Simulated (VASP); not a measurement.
# Cr₂CdS₄: which moments are parallel?

Cr₂CdS₄ in the cubic space group Fd3̄m. Collinear spins, PBE+U in VASP. Red arrows stand for moments up, blue ones for moments down; the arrows' direction in space is only a way to draw them. Other atoms are drawn small. Thin lines mark a cell that repeats in the calculation.

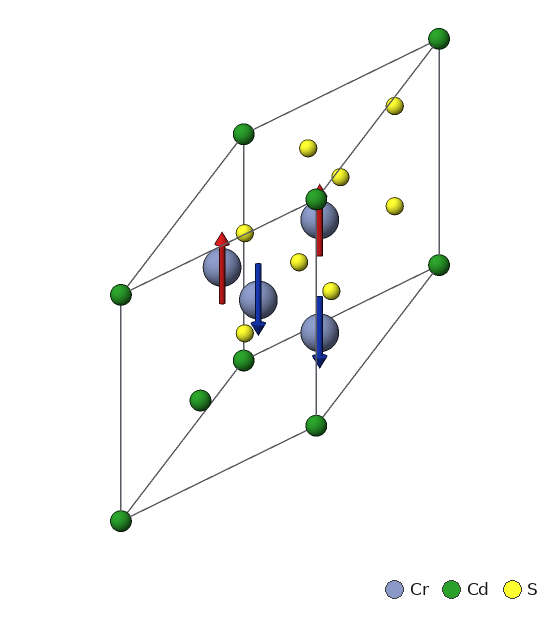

The Cr atoms carry 3.05 μB each, as VASP attributes them to the atoms. Counted once each, as many moments point up as down, so the order is antiferromagnetic. Seen from any one Cr atom, of the 6 Cr at 3.61 Å, 2 are parallel and 4 antiparallel; of the 12 Cr at 6.26 Å, 4 are parallel and 8 antiparallel. One run doesn't tell whether another order has a lower energy.

Run time: 11 min on 4 MPI ranks of AMD EPYC 7R13 (Zen 3), shared host (VASP, SCF, PBE+U, spin-polarised, Cr2CdS4, 14 atoms, k-mesh 6×6×6, cutoff 350 eV).
